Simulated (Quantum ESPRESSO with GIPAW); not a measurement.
# BaLiF3: from the crystal structure to its NMR spectrum

Aim: the magnetic shielding of every site in BaLiF3.

**The experiment to be reproduced.** 19F isotropic shift -98.2 ppm, in “NMR parameters in alkali, alkaline earth and rare earth fluorides from first principle calculations” (2011; arXiv:1105.1645), quoting earlier work. Shifts are on the scales named with the reference lines below.

Program: Quantum ESPRESSO with GIPAW 8.0dev (patched build). Level of theory: DFT, PBEsol, plane-wave PAW (pslibrary 1.0.0 recipes), scalar-relativistic, GIPAW; a patched development version of the program. Results are calculated unless marked as measured.

Most raw output is cut from this account.

## (1) Starting point

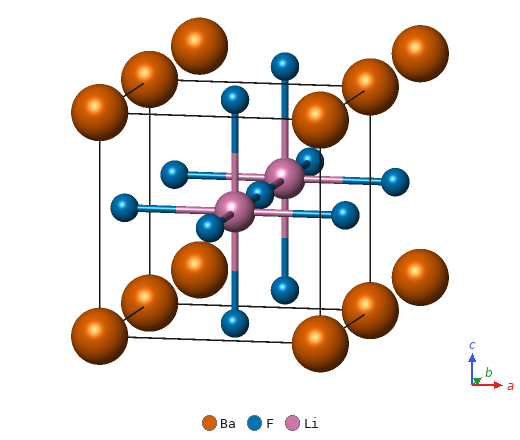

Start, viewed slightly off an axis; barium orange, fluorine blue, lithium pink. 1×2×1 cells are drawn. Some periodic images of atoms are drawn too.

The cell is a computed entry of the Materials Project.

A relaxation of the atoms beforehand (Quantum ESPRESSO with GIPAW) moved none by more than 0.003 Å.

## (2) Self-consistent run

The shielding is a linear response of the occupied states, which this run provides. It is converged far beyond what an energy needs, since the response uses the wavefunctions themselves. No empty states are asked for: the response is solved without them. The mesh has a spacing of 0.40 Å⁻¹ at most. The PAW files were made with ld1.x from the pslibrary 1.0.0 recipes, with GIPAW reconstruction switched on (the recipe of F slightly mended, as the packaged one fails to give a sound file).

Input file scf.in:

```
&control
  calculation = 'scf'
  prefix = 'x'
  outdir = './tmp/'
  pseudo_dir = './'
/
&system
  ibrav = 0
  nat = 5
  ntyp = 3
  ecutwfc = 55
  ecutrho = 330
  nbnd = 17
/
&electrons
  conv_thr = 1.0d-10
  mixing_beta = 0.7
  electron_maxstep = 100
/
ATOMIC_SPECIES
  Ba 137.327 Ba.pbesol-spn-kjpaw_psl.1.0.0-gipaw.UPF
  F 18.998 F.pbesol-n-kjpaw_psl.1.0.0-gipaw.UPF
  Li 6.940 Li.pbesol-sl-kjpaw_psl.1.0.0-gipaw.UPF
CELL_PARAMETERS angstrom
  3.98858164 0.00000000 0.00000000
  0.00000000 3.98858164 0.00000000
  0.00000000 0.00000000 3.98858164
ATOMIC_POSITIONS crystal
  Ba 0.00000000 0.00000000 0.00000000
  F 0.50000000 0.00000000 0.50000000
  F 0.50000000 0.50000000 0.00000000
  F 0.00000000 0.50000000 0.50000000
  Li 0.50000000 0.50000000 0.50000000
K_POINTS automatic
  4 4 4 1 1 1
```

On the command line:

```console
$ mpirun -np 4 pw.x -nk 4 -in scf.in > scf.out
```

It took 11 s on 4 MPI ranks of Arm Neoverse V1, shared host; peak memory 0.6 GiB.

It converged in 20 cycles to an estimated accuracy of 6e-11 Ry, on 4 irreducible k-points.

## (3) Shieldings

The job finds the current that a weak uniform field induces (applied as a long wave, q_gipaw) and the field that this current makes at each nucleus. On atoms with p or d valence electrons much of the paramagnetic part arises close to the nucleus, where the PAW partial waves rebuild the true states. pawproj makes the reconstruction use the PAW data sets' own projectors.

Input file nmr.in:

```
&inputgipaw
  job = 'nmr'
  prefix = 'x'
  tmp_dir = './tmp/'
  restart_mode = 'from_scratch'
  verbosity = 'low'
  q_gipaw = 0.01
  spline_ps = .true.
  conv_threshold = 1.0d-11
  use_nmr_macroscopic_shape = .false.
  pawproj(1) = .true.
  pawproj(2) = .true.
  pawproj(3) = .true.
/
```

On the command line:

```console
$ mpirun -np 4 gipaw.x -in nmr.in > nmr.out
```

The job ended after 25 s (4 MPI ranks; peak memory 0.35 GiB).

The f-sum rule is met to 0.0078 of 32.4 (0.02 %). Converged shieldings require that this miss be small, but a small miss does not prove them. This build smooths some augmentation functions of the files as it reads them, which, it says, moves results; by how much was not measured here.

From the symmetric part of each tensor, with principal values σ11 ≤ σ22 ≤ σ33: σ_iso is their mean, the span is σ33 − σ11 and the skew 3(σ_iso − σ22)/span. (gipaw.x prints an anisotropy in another convention.)

```tsv
site	atom no.	atoms in cell	σ_iso (ppm)	span (ppm)	skew
Ba	1	1	5200	0	-
F	2	3	219.6	133.7	-1.00
Li	5	1	78.45	0.00	-
```

The macroscopic shape term is switched off. For a spherical sample the valence susceptibility of this run would add about 10 ppm to every site, a rough estimate, since the susceptibility converges slowly and lacks part of the PAW terms. Differences within the crystal don't depend on it, but shieldings of different compounds can't be compared to better than a few ppm without it.

Ba and Li sit on cubic site symmetry, where the tensor must be isotropic. An axis of order three or more runs through F, so two principal values coincide and the skew is ±1. In this run the largest span is that of F (site symmetry 4/mmm), with principal values 130.5, 264.2 and 264.2 ppm.

How the isotropic values are made up (ppm). The core part is that of the free atom's core; bare is the current of the smooth valence states; the last two are what the PAW spheres add to the diamagnetic and the paramagnetic current:

```tsv
site	core	bare	reconstruction, dia	reconstruction, para
Ba	6128.2	103.2	-38.4	-993.4
F	305.8	74.2	43.1	-203.5
Li	0.0	10.5	69.8	-1.9
```

## (4) From shieldings to shifts

Spectra are read against a reference compound, and shifts rise as shieldings fall. A slope other than one corrects for the functional's tendency to overstate or understate differences of shielding. For ¹H and ⁷Li, with little paramagnetic shielding, slope and scatter come mostly from geometry, vibration and the shape term.

Shifts follow from reference lines fitted to measured solids with this functional and these files. 19F: δ = (89.7 − σ) / 1.261, zero at CFCl3, fitted to 13 measured values, from BaF2, CdF2, InF3, K3YF6, KF, LiF, MgF2, NaF and YF3 and others, with a scatter of 7.2 ppm r.m.s. (this compound left out) (CaF2 and ScF3 fall off this line, as semilocal functionals put their cations' empty d or f shells too low, and are left out), on σ without the shape term; 7Li: δ = (87.45 − σ), zero at aqueous Li+, fitted to 8 measured values, from Li2CO3, Li2O, Li2S, Li2Si2O5, LiBr, LiCl, LiF and LiPF6, with a scatter of 0.96 ppm r.m.s., with σ taken with the shape term of a sphere (10.1 ppm here). Kinds of site that fitted badly were split off after the misses were seen, so the scatter is that of the points kept.

Covalently bonded atoms count as neighbours within 1.18 times the sum of their radii. Otherwise a cation's neighbours lie within 1.2 times its shortest bond (1.3 for large cations, each anion's radius taken off where they differ), and an anion's are the cations that count it.

```tsv
site	atom no.	atoms in cell	surroundings	bonds (Å)	δ_iso (ppm)
Ba	1	1	BaF12	2.820	-
F	2	3	bound to Li2Ba4	1.99 to 2.82	-103.1
Li	5	1	LiF6	1.994	-1.07
```

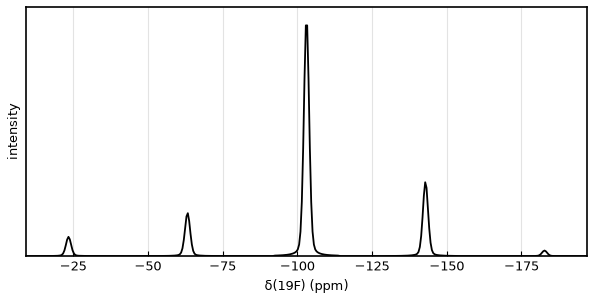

Simulated spectrum: 19F MAS at 30 kHz, 18.8 T (753.5 MHz), lines broadened by 2 ppm; rigid lattice, with dipolar and J couplings left out. Lines over 1.5 % of the strongest (ppm: area): -23.4: 0.08, -63.3: 0.18, -103.1: 1.00, -142.9: 0.31, -182.7: 0.02. Spinning sidebands lie 39.8 ppm apart.

## (5) Other settings and structures

Each row names what was changed: another mesh tests the sampling of the zone; another cutoff tests the basis; another functional shows how far the paramagnetic term hangs on the exchange-correlation form.

Changes of σ_iso (ppm) against the run above (PBEsol, cutoffs 55 and 330 Ry, mesh 4×4×4, 2.4 min). Times are CPU times of pw.x and gipaw.x together, on 4 MPI ranks of Arm Neoverse V1, shared host; on a shared host they are rough. A run is marked as doubtful where the f-sum miss passes 0.015 electrons, or that much for each three atoms in larger cells (with Tl, Pb, Hg, Bi or Sn a third of that, or a mesh spacing over 0.26 Å⁻¹), or where the susceptibility is unphysically large.

```tsv
run	CPU time	f-sum miss	Ba	F	Li
mesh 5×5×5	4.7 min	0.0070	-0.5	-0.6	-0.00
cutoffs 40 and 330 Ry (marked)	91 s	0.040	+1.8	+0.4	+0.07
mesh 3×3×3 (marked)	2.3 min	0.034	+38.0	-1.2	-0.01
Wu-Cohen	2.4 min	0.0078	+5.4	+0.7	+0.36
```

The largest move is +38.0 ppm, on Ba, from mesh 3×3×3.

## (6) Calculated and measured

```tsv
quantity	site	measured	calculated	difference
19F isotropic shift (ppm)	F	-98.2	-103.1	-4.9
```

## (7) Results

```
19F shift                          : -103.1 ppm
7Li shift                          : -1.07 ppm
137Ba shielding without shape term : 5200 ppm
```

**Reading.** 19F has one site (bound to Li2Ba4), with isotropic shift -103.1 ppm. 7Li has one site (LiF6), with isotropic shift -1.07 ppm. Verdict on the shifts: 19F good, missed by 4.9 ppm at most, within the scatter of its line. Going to mesh 5×5×5 changes no isotropic shielding by more than 0.64 ppm, so the main run is converged in that respect. A higher cutoff was not carried through on these files. The largest change with the functional is 5.4 ppm in absolute shielding; part of that drops out once each functional has its own reference line. Spin-orbit coupling is missing, which matters for Ba. The scalar-relativistic files are used with non-relativistic response operators, which weighs most on the heavy atoms' own shieldings. This build of gipaw.x prints that it is not audited and that its numbers are no references by themselves. It also reports spline_ps as false although the input sets it; why was not traced.

[Logs are printed without paths, hosts, clocks, repeated set-up lines and the standing remarks that a program may print on its own settings, such as how far it seeks lower states.]

[Hosts, paths, dates, database ids (printed as entryN), source tags and the programs' standing remarks are cut or masked in the printed files.]

[Where no reference line passes its bar on scatter, no shift is given, so a measured shift of this compound may stand uncompared.]
